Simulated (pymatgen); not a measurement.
# Site occupancy in a powder pattern: Ta for V in VBiO₄

VBiO₄, orthorhombic, space group Pbcn (No. 60), a = 5.052 Å, b = 12.003 Å and c = 5.328 Å. Kinematic patterns for Cu Kα radiation (1.5418 Å), with 20 %, 30 % and 50 % of the V atoms replaced at random by Ta. Each pattern is scaled to its strongest line.

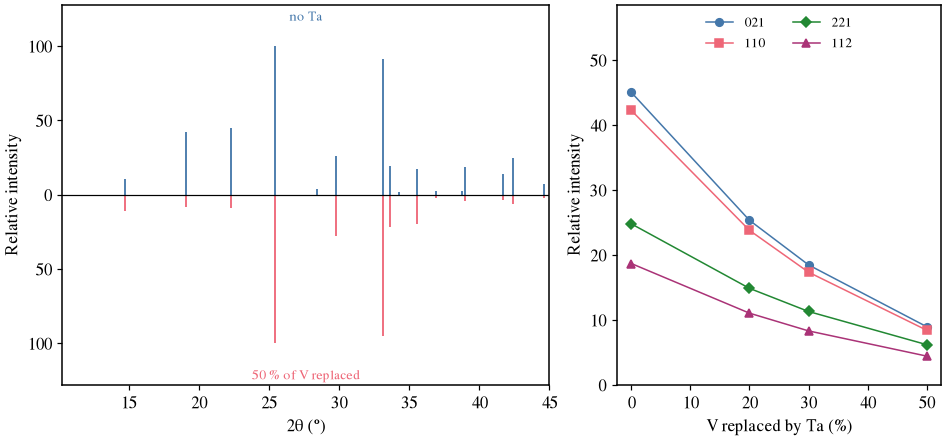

(021) at 22.31° changes most, from 45 % of the strongest line to 9 %. Ta has 73 electrons, V 23, so the site scatters X-rays more strongly, and lines in which it adds to or cancels the other atoms grow or fade. The cell was kept fixed, so the lines stay where they are; in a real solid solution the lattice constants would change too and shift them.

Values given without a source come from calculations.

What the underlying runs cost (pymatgen, X-ray powder pattern, VBiO4): 4 runs, 2.6 to 3 s each, on 1 thread of Intel Xeon 6975P-C (Granite Rapids), shared host.
